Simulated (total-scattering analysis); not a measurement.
# Liquid NaCl: neighbours and angles

600 atoms of liquid NaCl at 1600 K were simulated by classical molecular dynamics, Lennard-Jones and Coulomb ion parameters for SPC/E (Joung and Cheatham, J. Phys. Chem. B 112, 9020 (2008)), full charges. The density is 1.12 g/cm³. All curves are averages over 8.4 ps. How it was made: 600 atoms placed at random at 1.56 g/cm³, melted at 1800 K for 8 ps, cooled at 100 K/ps. Whether it lies above its melting point isn't tested.

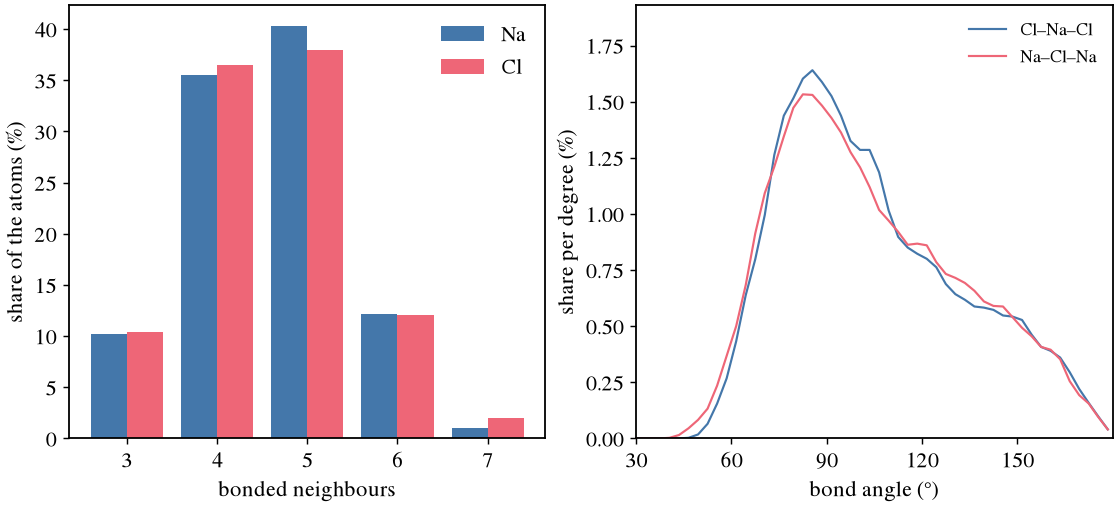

Two atoms count as bonded up to 4.34 Å for Na–Cl, the first minimum of their pair function; no other pairs are counted. 40 % of the Na atoms have five neighbours (4.57 on average). Cl atoms have four or five neighbours about equally often (36 and 38 %; 4.57 on average). The Cl–Na–Cl angle spreads widely and is most common between 76° and 98°. The Na–Cl–Na angle spreads widely and is most common between 76° and 98°.

Cost of the run (LAMMPS, dynamics of 13121 steps in all, NaCl, 600 atoms): 20 s of wall time on 1 thread of Arm Neoverse V2, shared host.
